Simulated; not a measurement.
# Starting-point dependence of the GW gap of Cs2AgAsF6 (Fm-3m), part 2 of 2

How much of the starting functional survives in the G0W0 gap of Cs2AgAsF6 (Fm-3m)?

G0W0 on several functionals, plane waves, PAW. Known limits of the many-body steps: not at the basis limit; d shell near the gap, gap tends to lie low; no spin-orbit coupling.

So far. Step 2 (G0W0 on LDA): The gap on the mesh goes from 2.24 eV to 4.26 eV, a correction of +2.02 eV. Between the two edge states, bare exchange in place of the xc potential would open the gap by 9.73 eV, and correlation takes back 7.71 eV.

In doubt: one-shot GW on d or f shells is unsure, so the values of those runs are not to be relied on; masses and optical values from hybrid runs of this build are listed as unsure, which bears on the screening that GW takes from such a start.

### Step 3. G0W0 on PBE

One-shot GW remembers its start. Another functional's orbitals and levels show by how much.

This step: G0W0 on PBE, plane waves, PAW; PAW set soft_1.

File input.yaml:

```yaml
crystal:
  lattice:
    - [0.0, 4.5976094258, 4.5976094258]
    - [4.5976094258, 0.0, 4.5976094258]
    - [4.5976094258, 4.5976094258, 0.0]
  atoms:
    - { symbol: Cs, position: [0.75, 0.75, 0.75] }
    - { symbol: Cs, position: [0.25, 0.25, 0.25] }
    - { symbol: Ag, position: [0.5, 0.5, 0.5] }
    - { symbol: As, position: [0.0, 0.0, 0.0] }
    - { symbol: F, position: [0.77327897, 0.22672103, 0.22672103] }
    - { symbol: F, position: [0.22672103, 0.22672103, 0.77327897] }
    - { symbol: F, position: [0.22672103, 0.77327897, 0.77327897] }
    - { symbol: F, position: [0.22672103, 0.77327897, 0.22672103] }
    - { symbol: F, position: [0.77327897, 0.22672103, 0.77327897] }
    - { symbol: F, position: [0.77327897, 0.77327897, 0.22672103] }
kpoints:
  mp_grid: { grid: [4, 4, 4] }
hamiltonian:
  xc: pbe
  pseudopotentials: { kind: paw, paw: { folder: soft_1 } }
scf:
  occupations: { method: fixed }
gw:
  n_empty_bands: 1065
  ecut_chi: 180.0
  qp_bands: [v3, c3]
  qp_kpoints: band_edges
  screening: { model: contour_deformation }
```

Run with:

```sh
$ dft run input.yaml --threads 2 --pin off --max-ram 92160MiB --backend cuda --events-out ev --progress --plain --runs-dir out --devices 1 --max-vram 13GiB
```

Numbers of over 12 decimals in the logs are rounded to 6 here.

The program printed:

```text
GPUs: using 1 of 1 available (devices: 1).
[...]
GPU FFT provider: cuFFT
GPU libraries: cuBLAS 13.8.2, cuFFT 12.4.0, cuSOLVER 12.3.4
Crystal: 10 atoms, lattice volume = 194.369 Å³
Basis set: ecut = 420 eV, 3839 PW (Γ)
Bands: 57, of which v1, the nominal top of the filled ones, is band 47 counted from 1 (46 counted from 0)
Symmetry: 48 space group operations
[...]
k-points: 8 of 64
[...]
GPU buffer pool allocated for 91125 grid points (all kernels)
[...]
SCF iter   1: F=—  HF=-28658.453366 eV  |F-HF|=—  |Δ(HF+E_count)|=         —  Δρ=1.69e-1  dr2=5.57e1  ethr=3.10e-3  ⟨swp⟩=4.8  Hψ=1489  notcnv=0  defer=44
[...]
SCF iter  10: F=-28643.805582 eV  HF=-28643.805582 eV  |F-HF|=5.61e-8  |Δ(HF+E_count)|=   1.02e-6  Δρ=3.71e-6  dr2=3.80e-8  ethr=1.06e-10  ⟨swp⟩=10.5  Hψ=2187  notcnv=0
SCF 1 converged in 10 iterations: F = -28643.805582 eV  dr2 = 3.80e-8
[...]
NSCF: frozen V_eff on 8 k-points
[...]
G₀W₀ screening: q 1/8
[... further progress lines ...]
[...]
SCF converged after 10 iterations
Free energy (F): -28643.805582 eV
[...]
Internal energy: -28643.805582 eV  (E = F + TS)
E sigma→0 (E₀):  -28643.805582 eV
Fermi energy:    5.276786 eV
[...]
--- Band table (eV; the first three rows and the last of 8) ---
  k-point 0: bands = [... 43 lower, 3.5176, 3.5176, 4.2086, 4.2086, 8.9544, 9.0193, 9.0193, 9.0193, ... 6 higher]
  k-point 1: bands = [... 43 lower, 3.5449, 3.8553, 4.0737, 4.0737, 8.1228, 9.4326, 9.4326, 10.2125, ... 6 higher]
  k-point 2: bands = [... 43 lower, 3.5629, 3.9522, 3.9522, 4.2729, 7.7075, 9.9232, 9.9232, 11.0255, ... 6 higher]
  k-point 7: bands = [... 43 lower, 3.5735, 3.6266, 4.0243, 5.1773, 8.4855, 9.6206, 9.6206, 10.3311, ... 6 higher]
[...]
0    45      3.5176   -34.7764     5.2564   -27.9235  0.7337     1.8260     1.9211  root
     0    46      4.2086   -35.5779     5.1675   -28.9480  0.7387     2.6763     2.7462  root
     0    47      4.2086   -35.5779     5.1675   -28.9480  0.7387     2.6763     2.7462  root
     0    48      8.9544   -10.7973    -3.6432   -15.2694  0.7956     9.7965     9.7832  root
     0    49      9.0193   -10.1606    -3.6461   -14.6833  0.8029     9.9088     9.8959  root
     0    50      9.0193   -10.1606    -3.6461   -14.6833  0.8029     9.9088     9.8959  root
     1    45      3.8553   -25.6154     3.0497   -21.5573  0.7479     2.8181     2.8469  root
     1    46      4.0737   -35.2501     5.1534   -28.6152  0.7365     2.5142     2.5922  root
[...]
7    47      5.1773   -31.6007     3.7593   -26.7611  0.7547     4.0750     4.0971  root
     7    48      8.4855    -9.5205    -4.0376   -14.4026  0.8000     9.3429     9.3299  root
     7    49      9.6206   -12.4745    -3.7006   -17.1819  0.7819    10.6516    10.6275  root
     7    50      9.6206   -12.4745    -3.7006   -17.1819  0.7819    10.6516    10.6275  root
```

Wall time 79 s (1 × NVIDIA H100 80GB HBM3 (shared by 6 runs) with 2 threads of AMD EPYC 7R13 (Zen 3), shared host); peak memory 3.6 GiB; 2.1 min of CPU time.

This step gave:

```
bands summed                                 : 1112
RPA ε∞ on this mesh (eigenvalues)            : 2.927, 2.927, 2.927
plane waves in the screening matrix          : 1067
q-points in the mesh                         : 64
G0W0 gap on the mesh                         : 4.259 eV
k of the valence top                         : 0, -0.5, -0.5
k of the conduction bottom                   : 0, 0, -0.5
starting gap on the mesh                     : 2.431 eV
Z at the valence top                         : 0.7561
Z at the conduction bottom                   : 0.8138
least direct G0W0 gap on the computed points : 5.168 eV
```

Against the run with 4×4×4 mesh, 1065 empty bands, screening to 180 eV, PAW set soft_1 files on LDA, the gap moves by −0.003 eV, while the start moved by +0.19 eV.

### Step 4. G0W0 on HSE06

This step: G0W0 on HSE06, plane waves, PAW; PAW set soft_1.

Changes to input.yaml since step 3:

```diff
@@ -19,3 +19,3 @@
 hamiltonian:
-  xc: pbe
+  xc: hse06
   pseudopotentials: { kind: paw, paw: { folder: soft_1 } }
```

The program printed:

```text
GPUs: using 1 of 1 available (devices: 1).
[...]
davidson cushion auto → on  (no smearing: the cushion is to keep the highest requested band from converging to the state above it; pin scf.eigensolver.cushion to override)
[...]
GPU FFT provider: cuFFT
GPU libraries: cuBLAS 13.8.2, cuFFT 12.4.0, cuSOLVER 12.3.4
Crystal: 10 atoms, lattice volume = 194.369 Å³
Basis set: ecut = 420 eV, 3839 PW (Γ)
[...]
1    45      2.6867   -35.4957     4.3110   -30.4155  0.7940     1.9090     1.9176  root
     1    46      2.6867   -35.4957     4.3110   -30.4155  0.7940     1.9090     1.9176  root
[...]
7    47      4.2147   -30.6610     3.0378   -27.0839  0.8033     3.6727     3.6753  root
     7    48      9.1259    -8.9101    -3.7453   -13.3687  0.8439     9.8438     9.8392  root
     7    49     10.0902   -11.7394    -3.4237   -16.0991  0.8302    11.0347    11.0261  root
     7    50     10.0902   -11.7394    -3.4237   -16.0991  0.8302    11.0347    11.0261  root
[key lines of the parts left out:]
Free energy (F): -28656.408077 eV
Fermi energy:    4.324622 eV
```

It took 3.1 min on 1 × NVIDIA H100 80GB HBM3 (shared by 6 runs) with 2 threads; peak memory 3.9 GiB.

Numbers from this step:

| Property | Result |
| --- | --- |
| bands summed | 1112 |
| RPA ε∞ on this mesh (eigenvalues) | 2.413, 2.413, 2.413 |
| plane waves in the screening matrix | 1067 |
| G0W0 gap on the mesh | 5.131 eV |
| k of the valence top | 0, -0.5, -0.5 |
| k of the conduction bottom | 0, 0, -0.5 |
| starting gap on the mesh | 3.941 eV |
| least direct G0W0 gap on the computed points | 6.060 eV |

Against the run with 4×4×4 mesh, 1065 empty bands, screening to 180 eV, PAW set soft_1 files on PBE, the gap moves by +0.87 eV, while the start moved by +1.51 eV.

### Step 5. The starts together

All on the 4×4×4 mesh with 1065 empty bands and screening to 180 eV. Times are wall times on 1 × NVIDIA H100 80GB HBM3 (shared by 6 runs) with 2 threads of AMD EPYC 7R13 (Zen 3), shared host, good to a factor of about two.

```
start  starting gap (eV)  shift (eV)  G0W0 gap (eV)  RPA ε∞ (harmonic mean)  Z (valence, conduction)     time
  LDA               2.24       +2.02           4.26                    3.06               0.75, 0.81     86 s
  PBE               2.43       +1.83           4.26                    2.93               0.76, 0.81     79 s
HSE06               3.94       +1.19           5.13                    2.41               0.80, 0.85  3.1 min
```

How the two edges are built up, in eV (the quasiparticle level is the starting level plus Σx plus Σc less Vxc):

```
  run               edge  start      Σx     Σc     Vxc     Z    QP
  LDA        valence top   4.82  -31.68   3.71  -27.08  0.75  3.94
  LDA  conduction bottom   7.06   -9.08  -4.00  -14.22  0.81  8.20
  PBE        valence top   5.28  -31.63   3.71  -26.85  0.76  4.21
  PBE  conduction bottom   7.71   -8.91  -3.88  -13.55  0.81  8.47
HSE06        valence top   4.32  -30.85   3.03  -27.28  0.80  3.79
HSE06  conduction bottom   8.27   -8.41  -3.63  -12.69  0.85  8.92
```

For a hybrid start, Vxc holds its share of exact exchange.

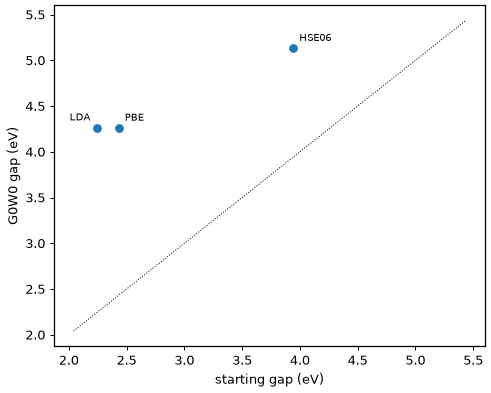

G0W0 gap against starting gap; on the dotted line the correction would vanish.

### Step 6. Results

| Property | Result |
| --- | --- |
| G0W0@LDA | 4.26 eV (start 2.24 eV) |
| G0W0@PBE | 4.26 eV (start 2.43 eV) |
| G0W0@HSE06 | 5.13 eV (start 3.94 eV) |
| known limits | not at the basis limit; d shell near the gap, gap tends to lie low; no spin-orbit coupling |

What this shows: The starting gaps span 1.70 eV and the G0W0 gaps 0.87 eV. Between LDA and HSE06, 0.87 eV of the 1.70 eV survives, 51 %. HSE06 screens less than LDA (ε∞ 2.41 against 3.06). Of the 0.87 eV by which its G0W0 gap is higher, the correlation part gives +1.06 eV, and exchange with the one-particle terms, which follow the orbitals, −0.19 eV. The smallest correction, +1.19 eV, is on HSE06, the start nearest to reproducing itself. Bands and cutoff are finite, so the gap is not at the basis limit. The miss can reach some tenths of an eV and take either sign; the mesh is an error of its own. A d shell, filled or nearly so, lies near the gap. One-shot GW converges very slowly in bands there, not always from below, and on a semilocal start the gap tends to come out low; starts rich in exact exchange can overshoot instead. The many-body steps are scalar-relativistic: spin-orbit coupling is not in them.

[Paths, hosts, dates, memory and timing lines, banners, echoed tables and standing remarks are left out of the program output.]

[Logs are printed without paths, hosts, clocks, repeated set-up lines and the standing remarks that a program may print on its own settings, such as how far it seeks lower states.]

[Runs of the session that timed out or met a known fault of the program may be left out.]

[Cells called generated may have been cut or substituted from an entry of the Crystallography Open Database or the Materials Project.]

[Hosts, paths, dates, database ids (printed as entryN), source tags and the programs' standing remarks are cut or masked in the printed files.]
